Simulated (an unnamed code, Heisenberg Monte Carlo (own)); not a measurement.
# CrO2: checking a spin model with pencil and paper

The couplings of CrO2 come from one DFT run. What ordering temperature do they give in mean field, and can the program's values be reproduced by hand?

Main program and level: unnamed code; PBE with U = 3.5 eV on Cr d; plane-wave spin-polarised DFT, collinear, PAW, exchange couplings from one run's states; PAW set soft_1.

The experiments to compare with:

For CrO2, rutile (literature value), “Atomic multiplet and charge-transfer screening effects in 1s and 2p core-level X-ray photoelectron spectra of early 3d transition-metal oxides” (2024, arxiv:2401.13951) quotes earlier work: ordering temperature (Curie temperature (approximate)) about 390 K [Literature value cited in passing in the methods part].

### Step 1. The structure

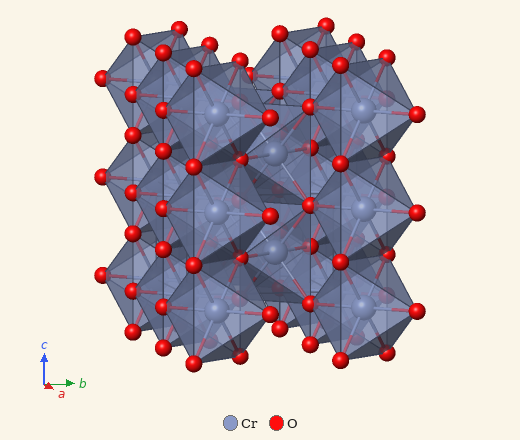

The cell as given, slightly off an axis (chromium light blue, oxygen red). 2×1×2 cells are drawn. Some periodic images of atoms are drawn too.

### Step 2. The couplings

Input file input.yaml:

```yaml
crystal:
  lattice:
    - [4.421, 0.0, 0.0]
    - [0.0, 4.421, 0.0]
    - [0.0, 0.0, 2.917]
  atoms:
    - { symbol: Cr, position: [0.0, 0.0, 0.0], spin: 2.0 }
    - { symbol: Cr, position: [0.5, 0.5, 0.5], spin: 2.0 }
    - { symbol: O, position: [0.301, 0.301, 0.0] }
    - { symbol: O, position: [0.199, 0.801, 0.5] }
    - { symbol: O, position: [0.699, 0.699, 0.0] }
    - { symbol: O, position: [0.801, 0.199, 0.5] }
magnetization:
  spin_polarized: true
kpoints:
  mp_grid: { grid: [8, 8, 8] }
  band_path:
    path:
      - [0.0, 0.0, 0.0]
      - [0.0, 0.5, 0.0]
      - [0.5, 0.5, 0.0]
      - [0.0, 0.0, 0.0]
      - [0.0, 0.0, 0.5]
      - [0.0, 0.5, 0.5]
      - [0.5, 0.5, 0.5]
    npoints: 11
hamiltonian:
  xc: pbe
  hubbard:
    sites: [{ species: Cr, l: d, u_eff: 3.5, starting_ns: occupation_matrices }]
    projectors: ortho-atomic
  pseudopotentials: { kind: paw, paw: { folder: soft_1 } }
scf:
  occupations: { method: fermi_dirac, width: 0.05 }
  lower_state_search: "off"
output:
  write_bands: true
  eigenstates:
    nscf_kmesh: { grid: [8, 8, 12] }
    top_band: c52
    exchange_couplings: { magnetic: [{ species: Cr }] }
checkpoint:
  read: ground.run
```

Run with:

```bash
dft run input.yaml --threads 4 --pin off --max-ram 15360MiB --backend cpu --events-out ev --progress --plain --runs-dir out
```

Numbers of over 12 decimals in the logs are rounded to 6 here.

Log:

```text
[...]
k-point 0 ↑: bands = [... 22 lower, 8.2835, 8.3463, 8.6414, 9.2667, 9.7615, 9.7615, 10.3815, 11.5737, ... 5 higher]
  k-point 1 ↑: bands = [... 22 lower, 7.9598, 8.5956, 8.6392, 9.2226, 10.0567, 10.0567, 10.2014, 11.4842, ... 5 higher]
  k-point 2 ↑: bands = [... 22 lower, 7.8235, 8.4246, 8.6757, 9.1185, 9.9237, 10.5193, 10.5193, 11.2276, ... 5 higher]
  k-point 74 ↓: bands = [... 22 lower, 9.0574, 9.0574, 13.3706, 13.3706, 13.9587, 13.9587, 14.4289, 14.4289, ... 5 higher]
Occupation matrices written to <dir>
[key lines of the parts left out:]
SCF converged after 12 iterations
Magnetization: 4.0000 μB (28.0000 up, 24.0000 down)
Free energy (F): -9021.000308 eV
Fermi energy:    10.337612 eV
```

Elapsed: 7.8 min, on 4 threads of Arm Neoverse V2, shared host; peak memory 1.6 GiB.

This run about the ferromagnetic state, at constrained moments, gave the couplings below. The convention is E = −Σ J_ij e_i·e_j over ordered pairs of unit vectors, so every pair counts twice and J > 0 favours parallel moments. The Cr atoms that carry the moments see the same couplings, so one of them stands for all; s is +1 for neighbours whose moment is parallel in this state and −1 for opposed ones.

| distance (Å) | neighbours z | s | J (meV) |
| --- | --- | --- | --- |
| 2.92 | 2 | +1 | 17.6 |
| 3.45 | 8 | +1 | 14.4 |
| 4.42 | 4 | +1 | 1.45 |
| 5.30 | 8 | +1 | 0.837 |
| 5.38 | 8 | +1 | -0.139 |

Shells beyond 5.38 Å are left out: from this cut on the running sum stays, over the next shells, within 2.5 % of the sum out to 10.7 Å, so closeness to the program's value is partly built in; the exercise shows the formula.

### Step 3. The molecular field

Replace the neighbours of one spin by their thermal mean, ⟨e_j⟩ = s_j m ẑ. Since each pair enters the energy twice, the spin feels E = −h e_z with h = 2 J₀ m and J₀ = Σ z s J. A classical unit vector in this field has m = L(h/k_BT), and the Langevin function starts as L(x) ≈ x/3. A solution with m ≠ 0 first appears where 2 J₀/(3 k_BT) = 1.

| distance (Å) | z × s × J | term (meV) | running J₀ (meV) | 2 J₀/3k_B (K) |
| --- | --- | --- | --- | --- |
| 2.92 | 2 × (+1) × (17.6) | 35.2 | 35.2 | 272 |
| 3.45 | 8 × (+1) × (14.4) | 115 | 150 | 1164 |
| 4.42 | 4 × (+1) × (1.45) | 5.8 | 156 | 1208 |
| 5.30 | 8 × (+1) × (0.837) | 6.70 | 163 | 1260 |
| 5.38 | 8 × (+1) × (-0.139) | -1.11 | 162 | 1252 |

With k_B = 0.08617 meV/K: T = 2 × 161.8 / (3 × 0.08617) = 1252 K. The program, summing all shells, gives 1225 K.

### Step 4. Energies of other orders

The energy of a collinear order is −Σ z s J a spin, with the signs s of that order. Summed by program over every pair out to 10.7 Å, against the free energies of self-consistent runs at a smearing of 0.05 eV (meV a magnetic atom, above «ferro ++»; q in fractions of the reciprocal vectors of the smallest cell):

| typed order | from the couplings | self-consistent | largest moment (μB) |
| --- | --- | --- | --- |
| antiferro q=(0,1/2,0) +−+− | 122 | 134 | 1.90 |
| antiferro q=(1/2,1/2,0) +−+− | 139 | 196 | 1.89 |
| antiferro q=(1/2,1/2,1/2) +−+− | 196 | 200 | 1.81 |
| antiferro q=(0,1/2,1/2) +−+− | 192 | 205 | 1.80 |
| antiferro +− | 229 | 276 | 1.71 |

### Step 5. Outcome

| Quantity | Value |
| --- | --- |
| J₀ from the table | 162 meV |
| mean-field temperature by hand | 1252 K |
| mean-field temperature of the program | 1225 K |

The table gives J₀ = 162 meV and a mean-field temperature of 1252 K, 2.2 % from the program's value. Summed by distance, the neighbours at 3.45 Å support the order most, with 115 meV. The couplings miss the energies of the other orders by up to 29 %; leaving out the last 1 Å of pairs moves the sums by up to 0.325 meV. Fluctuations lower the estimate: 898 K by Tyablikov, 915 K by Monte Carlo (own code), smoothed heat-capacity peak and 1007 K by its susceptibility peak, against 1225 K in mean field. Possible causes of the miss against experiment: the U used is a customary value.

What this leaves open: The temperatures are classical; quantum spins would order higher and widen every miss. On simple test lattices, Monte Carlo cells of this size put the heat-capacity peak about 5 % under the transition. This exercise is set only for crystals whose listed pairs give the program's mean-field value within 4 %, so that agreement is no test of the method. Temperatures are for classical spins of fixed length. The cell is a database entry; whether it is the phase that this substance takes at low temperature was not checked, so the results belong to this structure alone. The program's own search for lower states was off in the run that this rests on. This state has no gap, for one spin at least. Whether the real crystal is a metal was not checked: correlation or a distortion that this level or cell lacks can open a gap in such compounds, and a U can create order in a metal.

Comparison with the measured values:

| quantity | measured | mean field, by hand | Tyablikov | Monte Carlo (own code), smoothed heat-capacity peak | its susceptibility peak |
| --- | --- | --- | --- | --- | --- |
| ordering temperature (K) | 390 | 1252 (+220.9 %) | 898 (+130.2 %) | 915 (+134.6 %) | 1007 (+158.2 %) |

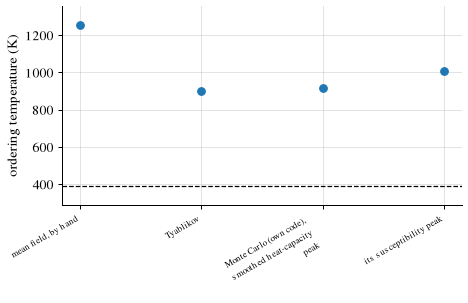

The ordering temperature by level; the dashed line is the measured value.

Measured values from arxiv:2401.13951 (2024).

**Verdict.** For the ordering temperature, of the levels listed nearest comes Tyablikov (+130.2 %, a clear miss) and farthest mean field, by hand (+220.9 %, a clear miss). No cell relaxation is part of this session.

[Logs and program files are shortened in this print: banners, set-up blocks, solver, clock and traceback lines can be left out without a mark of their own.]

[Logs are printed without paths, hosts, clocks, repeated set-up lines and the standing remarks that a program may print on its own settings, such as how far it seeks lower states.]

[Hosts, paths, dates, database ids (printed as entryN), source tags and the programs' standing remarks are cut or masked in the printed files.]

[Where a cell is said to come from a database of computed structures, the database is the Materials Project.]
